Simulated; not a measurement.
# Relaxation around a P vacancy in SrCd₂P₂

A P vacancy in SrCd₂P₂, a crystal with space group P3̄m1: charge state +1, in a supercell of 39 atoms. The atoms were relaxed with PBEsol.

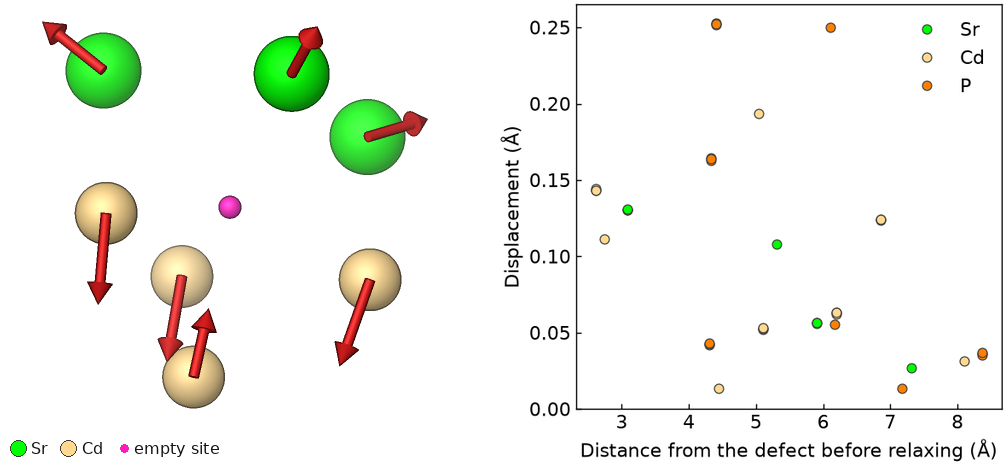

Left: the surroundings of the defect before relaxing, with arrows 10 times as long as the displacements. Right: how far each atom moves.

The nearest neighbours of the empty site are four Cd. Some of them move toward it and others away: Cd from 2.61–2.74 Å to 2.62–2.64 Å. Most of their motion is sideways: the closest two of them approach each other from 3.16 to 2.99 Å. The largest displacement is 0.25 Å; beyond 4.3 Å, half the shortest distance between a defect and its periodic image, no atom moves by more than 0.26 Å.

Run time: 24 s on 4 threads of Arm Neoverse V2, shared host (relaxation of atoms, PBEsol, Sr8Cd16P15, 39 atoms, charge +1, k-mesh 1×1×1, cutoff 420 eV).
